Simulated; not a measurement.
# Mo2C (Pbcn): the volume at zero pressure, part 2 of 4

Where does the pressure of Mo2C (Pbcn) vanish?

DFT r²SCAN, scalar-relativistic, plane waves, PAW. Earlier steps stand in the parts before.

## Step 3: Another level, run 2

input.yaml

```yaml
crystal:
  lattice:
    - [4.7556090965, 0.0, 0.0]
    - [0.0, 6.0526973989, 0.0]
    - [0.0, 0.0, 5.2186712921]
  atoms:
    - { symbol: Mo, position: [0.247507208, 0.1235189068, 0.0797099182] }
    - { symbol: Mo, position: [0.252492792, 0.3764810932, 0.5797099182] }
    - { symbol: Mo, position: [0.747507208, 0.3764810932, 0.9202900818] }
    - { symbol: Mo, position: [0.752492792, 0.1235189068, 0.4202900818] }
    - { symbol: Mo, position: [0.752492792, 0.8764810932, 0.9202900818] }
    - { symbol: Mo, position: [0.747507208, 0.6235189068, 0.4202900818] }
    - { symbol: Mo, position: [0.252492792, 0.6235189068, 0.0797099182] }
    - { symbol: Mo, position: [0.247507208, 0.8764810932, 0.5797099182] }
    - { symbol: C, position: [0.0, 0.3773865296, 0.25] }
    - { symbol: C, position: [0.5, 0.1226134704, 0.75] }
    - { symbol: C, position: [0.0, 0.6226134704, 0.75] }
    - { symbol: C, position: [0.5, 0.8773865296, 0.25] }
basis:
  ecutwfc: 500
  ecutrho_ratio: 4
kpoints:
  mp_grid: { grid: [8, 6, 8] }
hamiltonian:
  xc: r2scan
scf:
  occupations: { method: gaussian, width: 0.05 }
output:
  forces: true
  stress: true
  eigenvalues: true
relax:
  f_tol: 0.02
  max_steps: 40
  cell: { stress_tol: 0.2, fix: [volume] }
```

Command:

```
$ dft run input.yaml --threads 2 --pin off --max-ram 5120MiB --backend cpu --events-out ev --progress --plain --runs-dir out
```

Standard output:

```text
Warning: RAYON_NUM_THREADS=2 ignored (pool sized by the plan → 2); use --threads N
Engine: dft, x86_64-unknown-linux-gnu
Pseudopotentials: kind: paw
Pseudopotential: Mo, paw, valence charge 14, recommended cutoff 500 eV (meta_gga), Mo.paw
Pseudopotential: C, paw, valence charge 4, recommended cutoff 500 eV (meta_gga), C.paw
Functional definition: r2SCAN
  parameter k0 = 0.174
  parameter k1 = 0.065
  parameter a1 = 4.9479
  exchange = r2scan_x(k0 = k0, k1 = k1, a1 = a1)
  correlation = r2scan_c
Crystal: 12 atoms, lattice volume = 150.216 Å³
Basis set: ecut = 500 eV, 3801 PW (Γ), exchange–correlation on 144×180×160 points (64 copies of the dense FFT grid, shifted against one another)
Bands: 77, of which v1, the nominal top of the filled ones, is band 64 counted from 1 (63 counted from 0)
Symmetry: 8 space group operations
Space group: Pbcn (ITA 60), of the structure as read, at distance tolerance 5.3e-5 Å
k-points: 100 of 384
Non-local potential: Mo, projectors of the file, l = 0: 3, l = 1: 2, l = 2: 2, l = 3: 1
Non-local potential: C, projectors of the file, l = 0: 2, l = 1: 2, l = 2: 1
PAW form: soft (Blöchl's): semilocal exchange-correlation on the pseudo side does not see the compensation charge
PAW frozen core: Mo, regenerated for the run's functional (the file was generated under x = pbe(κ = 0.804, μ = 0.2195149727645171), c = pbe(β = 0.06672455060314922))
PAW frozen core: C, regenerated for the run's functional (the file was generated under x = pbe(κ = 0.804, μ = 0.2195149727645171), c = pbe(β = 0.06672455060314922))
PAW one-centre angular grid: Mo, 590 points (default); XC on 160 Gauss nodes
PAW one-centre angular grid: C, 302 points (default); XC on 239 of its mesh's 2573 points in the sphere
Initial density: superposition of atomic densities (neutral atoms: chi_scale 0, normalization atom), corrected by the library's trained network
Initial wavefunctions: pseudopotential atomic-orbital guess
Functional: x = r2scan, c = r2scan; τ floored in thin density (d = 2e-4 eV/Å³)
SCF iter   1: F=—  HF=-40748.932621 eV  |F-HF|=—  |Δ(HF+E_count)|=         —  Δρ=9.84e-3  dr2=7.70e-2  dr2_τ=6.62e-1  ethr=1.77e-3  ⟨swp⟩=6.1  Hψ=26748  notcnv=0  defer=21
preconditioner: auto → Kerker (q_TF=auto, 2.656 Å⁻¹)  [metal: Δε(μ)=0.013 eV  Ē_g=6.378 eV  σ=0.050 eV  W_gap=0.15  n_scr=44 (ndim 8)  ℏωp=24.2 eV  f_vac=0.000  D(μ)=6.39/eV (n_scr^D=56)]
SCF iter   2: F=—  HF=-40749.037599 eV  |F-HF|=—  |Δ(HF+E_count)|=   1.05e-1  Δρ=5.78e-3  dr2=2.36e-2  dr2_τ=1.12e-3  ethr=6.01e-5  ⟨swp⟩=2.8  Hψ=15461  notcnv=0  defer=595
SCF iter   3: F=—  HF=-40749.042949 eV  |F-HF|=—  |Δ(HF+E_count)|=   5.35e-3  Δρ=7.00e-4  dr2=5.63e-4  dr2_τ=6.03e-5  ethr=1.84e-5  ⟨swp⟩=2.0  Hψ=13311  notcnv=0  defer=595
SCF iter   4: F=—  HF=-40749.043259 eV  |F-HF|=—  |Δ(HF+E_count)|=   3.09e-4  Δρ=2.94e-4  dr2=1.06e-4  dr2_τ=1.06e-5  ethr=4.40e-7  ⟨swp⟩=2.0  Hψ=10294  notcnv=0  defer=595
SCF iter   5: F=—  HF=-40749.043315 eV  |F-HF|=—  |Δ(HF+E_count)|=   5.60e-5  Δρ=7.35e-5  dr2=9.92e-6  dr2_τ=1.84e-6  ethr=8.26e-8  ⟨swp⟩=2.0  Hψ=10318  notcnv=0  defer=595
SCF iter   6: F=—  HF=-40749.043314 eV  |F-HF|=—  |Δ(HF+E_count)|=   1.02e-6  Δρ=1.78e-5  dr2=4.89e-7  dr2_τ=1.73e-8  ethr=7.75e-9  ⟨swp⟩=2.0  Hψ=10315  notcnv=0  defer=595
SCF iter   7: F=-40749.043314 eV  HF=-40749.043314 eV  |F-HF|=1.44e-8  |Δ(HF+E_count)|=   2.25e-7  Δρ=5.11e-6  dr2=3.30e-8  dr2_τ=1.89e-9  ethr=7.81e-11  ⟨swp⟩=9.4  Hψ=29294  notcnv=0
SCF 1 converged in 7 iterations: F = -40749.043314 eV  dr2 = 3.30e-8
relax step   1: F+E_penalty+E_count = -40749.04331378 eV  Δ(F+E_penalty+E_count) = +0.000e0 eV  max|allowed force component| = 5.644e-2 eV/Å  Δτ_max = 0.0000 Å  P = -2.462 GPa  Ω = 150.216 Å³  fix = [volume]  reactions: volume -2.462 GPa  (7 SCF iters, dr2 threshold 1.00e-7 eV, accepted)
[... 12 lines left out ...]
relax step   2: F+E_penalty+E_count = -40749.04544687 eV  Δ(F+E_penalty+E_count) = -2.133e-3 eV  max|allowed force component| = 4.651e-2 eV/Å  Δτ_max = 0.0113 Å  P = -2.628 GPa  Ω = 150.216 Å³  energy of the carried Pulay correction = +2.600e-17 eV  fix = [volume]  reactions: volume -2.628 GPa  (6 SCF iters, dr2 threshold 1.20e-6 eV, accepted)
[... 8 lines left out ...]
relax step   3: F+E_penalty+E_count = -40749.04929771 eV  Δ(F+E_penalty+E_count) = -3.851e-3 eV  max|allowed force component| = 2.507e-2 eV/Å  Δτ_max = 0.0028 Å  P = -2.594 GPa  Ω = 150.216 Å³  energy of the carried Pulay correction = +2.600e-17 eV  fix = [volume]  reactions: volume -2.594 GPa  (5 SCF iters, dr2 threshold 1.20e-6 eV, accepted)
[... 10 lines left out ...]
relax step   4: F+E_penalty+E_count = -40749.04948652 eV  Δ(F+E_penalty+E_count) = -1.888e-4 eV  max|allowed force component| = 1.485e-2 eV/Å  Δτ_max = 0.0011 Å  P = -2.616 GPa  Ω = 150.216 Å³  energy of the carried Pulay correction = +2.600e-17 eV  fix = [volume]  reactions: volume -2.616 GPa  (6 SCF iters, dr2 threshold 3.93e-8 eV, accepted)
[... 7 lines left out ...]
relax step   5: F+E_penalty+E_count = -40749.04948890 eV  Δ(F+E_penalty+E_count) = -2.380e-6 eV  max|allowed force component| = 1.484e-2 eV/Å  Δτ_max = 0.0000 Å  P = -2.616 GPa  Ω = 150.216 Å³  fix = [volume]  reactions: volume -2.616 GPa  stress off target by 2.18e-2 GPa on what of the cell is left free  SCF on the basis re-selected at this cell (its energy is not comparable with the rows above)  (3 SCF iters)
basis re-selected at this cell: Δ(F+E_penalty+E_count) = -2.380e-6 eV, ΔP = -0.000 GPa vs the last step (what re-selecting the basis moved, of the pressure what is left beyond the Pulay correction that the steps carried, after the strain that the cell walked since its last selection, with what the two solves' SCF thresholds leave and, on support functions, any second-order correction that the steps lacked; it is no measure of the basis error at this ecutwfc). This SCF's stress stands 2.18e-2 GPa from its target on what of the cell is left free (relax.cell.stress_tol is 2.00e-1 GPa) and its largest allowed force component is 1.48e-2 eV/Å (relax.f_tol is 2.00e-2 eV/Å): within both
SCF converged after 3 iterations
Free energy (F): -40749.049489 eV
Harris-Foulkes:  -40749.049489 eV  (|F-HF|=1.06e-9)
Internal energy: -40749.041038 eV  (E = F + TS)
E sigma→0 (E₀):  -40749.045263 eV
Entropy (-TS):   -0.008451 eV (-0.704 meV/atom)
Fermi energy:    19.712730 eV
--- Per-component energies (eV) ---
  E_band       = -569.360491
  E_kinetic    = 3877.631576
  E_local      = -6871.848178  (includes V_loc(G=0)·N_el)
  E_nonlocal   = 1239.117084
  E_hartree    = 2263.915782
  E_xc         = -1619.779322
  E_vxc        = -2314.743652  (∫ρ·V_xc dr)
  E_paw        = -26137.157122  (= ΣΔE_a)
  E_vpaw       = -1176.927578  (= ΣTr[D̂ρ^β])
  E_aug_tail   = 0.000011  (compensation charges beyond the density's cutoff)
  E_vtau       = 149.579130  (kinetic-family band-sum trace: ∫τ·v_τ [+ j·A + Jᵃ·Aᵃ] dr)
  E_ewald      = -13499.052142
  E_core_change = -1.868724  (= ΣΔE_core)
  E_smearing   = -0.008451  (= −TS)
  E_closure    = 0.000000  (closes the sum)
  Σ components = -40749.049489   (vs F -40749.049489, Δ=0.00e0)
--- Forces (eV/Å), atoms counted from 1 ---
  atom   1  Mo    -0.00446348    -0.00754342     0.00040115
  atom   2  Mo     0.00446348     0.00754342     0.00040115
  atom   3  Mo    -0.00446348     0.00754342    -0.00040115
  atom   4  Mo     0.00446348    -0.00754342    -0.00040115
  atom   5  Mo     0.00446348     0.00754342    -0.00040115
  atom   6  Mo    -0.00446348    -0.00754342    -0.00040115
  atom   7  Mo     0.00446348    -0.00754342     0.00040115
  atom   8  Mo    -0.00446348     0.00754342     0.00040115
  atom   9  C     -0.00000000     0.01484230    -0.00000000
  atom  10  C      0.00000000    -0.01484230    -0.00000000
  atom  11  C      0.00000000    -0.01484230     0.00000000
  atom  12  C     -0.00000000     0.01484230     0.00000000
  max |Σ_I F_I| component: 1.73e-18 eV/Å
--- Stress (GPa, compression-positive) ---
       -2.601734       0.000000       0.000000
        0.000000      -2.637980      -0.000000
        0.000000      -0.000000      -2.608681
  P = ⅓ Tr σ = -2.6161 GPa (-26.161 kbar)
--- Band table (eV; the first three rows and the last of 100) ---
  k-point 0: bands = ["-43.7820", "-43.6559", "-43.6534", "-43.6427", "-43.6198", "-43.6008", "-43.5982", "-43.5909", "-17.7474", "-17.5439", "-17.3782", "-17.3674", "-17.3101", "-17.2908", "-17.2512", "-17.2009", "-17.1627", "-17.1210", "-17.0623", "-17.0525", "-16.9611", "-16.9593", "-16.9543", "-16.9526", "-16.9455", "-16.7979", "-16.7422", "-16.7418", "-16.7197", "-16.6109", "-16.6042", "-16.5434", "5.5289", "7.1115", "7.1605", "7.8882", "12.0753", "12.2086", "12.8656", "13.5624", "13.7137", "13.9627", "13.9735", "14.4859", "14.8361", "15.0237", "15.1021", "15.1195", "15.5000", "15.6662", "15.9050", "16.5198", "16.6916", "16.7559", "16.9164", "16.9554", "18.0106", "18.2451", "18.3039", "18.3240", "18.5868", "18.5991", "18.8671", "19.0344", "19.0354", "20.2674", "20.5913", "20.6640", "20.7828", "20.9680", "21.3563", "21.9113", "22.1149", "22.1572", "22.4880", "22.7318", "22.9740"]
[... 3 lines left out ...]
--- Relaxed structure (4 steps of the walk, 4 accepted, 1 SCFs on fresh bases) ---
  F+E_penalty+E_count = -40749.04948890 eV   max|allowed force component| = 1.484e-2 eV/Å   (the final SCF, on the basis selected at the relaxed cell)
  cell:  # Å, volume = 150.2156 Å³
    - [4.736719916616051, 1.4903595591864986e-32, 6.85294284294547e-19]
    - [1.8968538507407725e-32, 6.068434392347046, -1.0087315275615669e-32]
    - [7.520226190836938e-19, -8.697342552228757e-33, 5.225895096489197]
  atoms:
    - { symbol: Mo, position: [0.24601357254791859, 0.12232873434238689, 0.07938294433812373] }
    - { symbol: Mo, position: [0.25398642745208155, 0.37767126565761316, 0.5793829443381238] }
    - { symbol: Mo, position: [0.7460135725479186, 0.37767126565761316, 0.9206170556618765] }
    - { symbol: Mo, position: [0.7539864274520816, 0.12232873434238689, 0.4206170556618763] }
    - { symbol: Mo, position: [0.7539864274520816, 0.8776712656576133, 0.9206170556618765] }
    - { symbol: Mo, position: [0.7460135725479186, 0.622328734342387, 0.4206170556618763] }
    - { symbol: Mo, position: [0.25398642745208155, 0.622328734342387, 0.07938294433812373] }
    - { symbol: Mo, position: [0.24601357254791859, 0.8776712656576133, 0.5793829443381238] }
    - { symbol: C, position: [-5.88958334341563e-20, 0.3775164544994232, 0.25] }
    - { symbol: C, position: [0.5, 0.12248354550057682, 0.75] }
    - { symbol: C, position: [-5.889583343415599e-20, 0.6224835455005769, 0.75] }
    - { symbol: C, position: [0.5, 0.8775164544994232, 0.25] }
```

It took 93 s on 2 threads of AMD EPYC 9R45 (Zen 5), shared host; peak memory 1.4 GiB.

Relaxation path:

```csv
step,energy from step 1 (meV/atom),largest force component (eV/Å),pressure (GPa),volume (Å³/atom)
1,0.0,0.056,-2.46,12.518
2,-0.2,0.047,-2.63,12.518
3,-0.5,0.025,-2.59,12.518
4,-0.5,0.015,-2.62,12.518
5,-0.5,0.015,-2.62,12.518
```

Step 1 is the start. Step 5 repeats the geometry before it on a plane-wave basis chosen anew for the final cell, which leaves the energy as it was. The run keeps the 8 symmetry operations that it found, so it can't reach a distortion that breaks them.

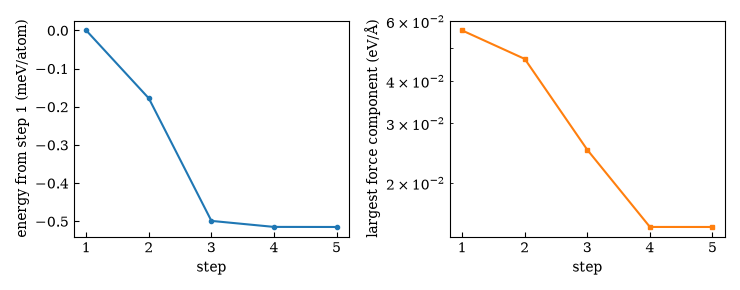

Energy (left) and largest force (right) by step.

In short: volume 12.518 Å³/atom, pressure -2.62 GPa, metallic.

[end of part 2 of 4]
